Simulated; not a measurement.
# Which magnetic order has the lowest energy in Li₂CoCl₄?

Li₂CoCl₄, orthorhombic, space group Cmmm (No. 65); a = 7.238 Å, b = 9.831 Å and c = 3.589 Å. Several collinear patterns were run to self-consistency, and a Heisenberg model was made from the exchange couplings of one of them. Level: PBEsol+U, with U = 3.5 eV on Co d.

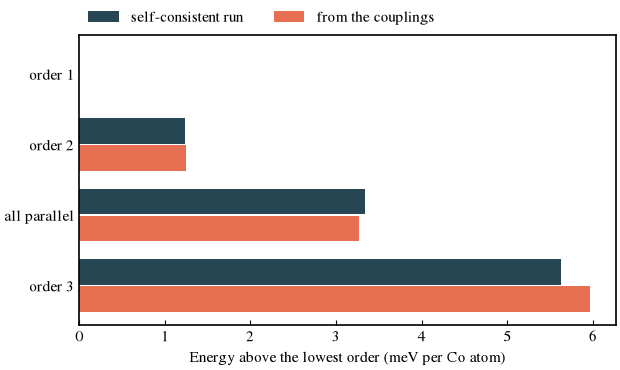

The table tells how many Co neighbours at a given distance are antiparallel, for the strongest couplings that tell these orders apart (J in meV). Turning one neighbour from parallel to antiparallel adds 2J to the energy per atom. Other couplings, not listed, change the energies by up to 0.34 meV.

| order | of 2 at 3.59 Å (J = 0.72) | of 8 at 7.08 Å (J = −0.20) | self-consistent (meV) | from couplings (meV) |
| --- | --- | --- | --- | --- |
| order 1 | 0 | 8 | 0.00 | 0.00 |
| order 2 | 0 | 4 | 1.24 | 1.25 |
| all parallel | 0 | 0 | 3.34 | 3.27 |
| order 3 | 2 | 0 | 5.63 | 5.97 |

Of the four collinear orders, order 1 is lowest, 1.24 meV under order 2. Order 3 costs the most, 5.63 meV. Other patterns weren't tried. The couplings were taken from small rotations of the moments in the lowest state alone, yet they place the other orders to within 0.35 meV. The measured Néel temperature is about 6.8 K (arXiv:2307.06899), though the pattern of that order isn't compared here. The cell is a computed one from the Materials Project, not a measured one.

What the underlying runs cost (PBEsol+U, spin-polarised, Li2CoCl4, cutoff 420 eV), all on 4 threads of Arm Neoverse V1, shared host:

| run | atoms | k-mesh | wall time |
| --- | --- | --- | --- |
| SCF | 7 | 6×6×8 | 2.6 min |
| SCF | 14 | 5×5×10 | 52 s |
| SCF | 14 | 6×3×8 | 28 s |
| SCF | 14 | 3×6×8 | 31 s |
| SCF, exchange couplings and bands, from a saved state | 14 | 3×6×8 | 21 min |

Each time is that of one step. Some steps read the files of earlier runs, which need not all be listed here.
